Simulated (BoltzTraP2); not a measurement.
# BaC₂: S against the chemical potential

BaC₂ (space group R3̄m, No. 166), with a = 5.083 Å and c = 7.362 Å. Bands from the unnamed code with r²SCAN, interpolated and summed by BoltzTraP2 with a constant relaxation time.

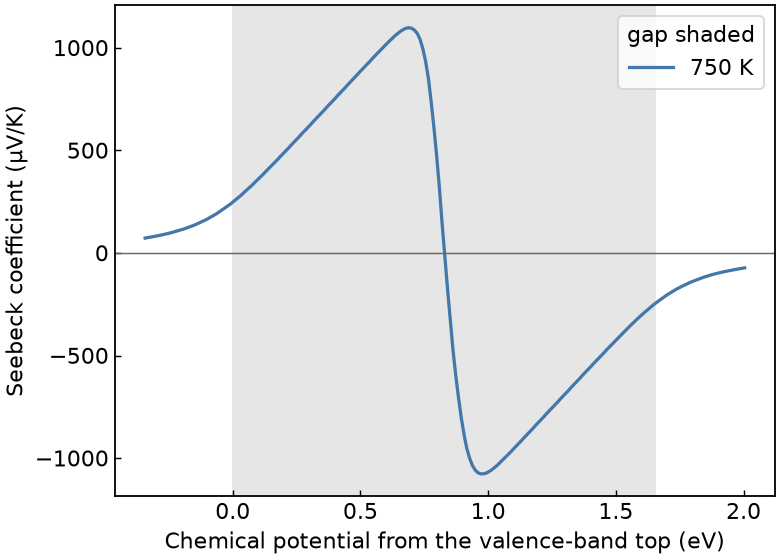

At 750 K S reaches 1098 µV/K on the hole side of the gap and −1076 µV/K on the electron side. It passes through zero at 0.83 eV, where the parts of holes and electrons cancel, close to the middle of the gap. The rule of Goldsmid and Sharp, E_g ≈ 2e|S|T at the largest |S|, gives 1.65 eV; the gap of these bands is 1.65 eV. r²SCAN tends to make gaps too small, and the peaks with them. The run says nothing on whether this crystal structure is the stable one.

Unless a measurement is named, the values are calculated.

Measured cost of this study's runs, whether or not they are used above (r2SCAN, BaC2, 3 atoms), all on 2 threads of Arm Neoverse V2, shared host:

| program | run | k-mesh | cutoff | dense mesh | wall time |
| --- | --- | --- | --- | --- | --- |
| unnamed code | SCF | 9×9×9 | 500 eV | – | 5.9 s |
| unnamed code | SCF, dense-mesh levels and bands, from a saved state | 9×9×9 | 500 eV | 18×18×18 | 22 s |
| BoltzTraP2 | BoltzTraP2 interpolation and integration | – | – | 18×18×18 | 5 s |
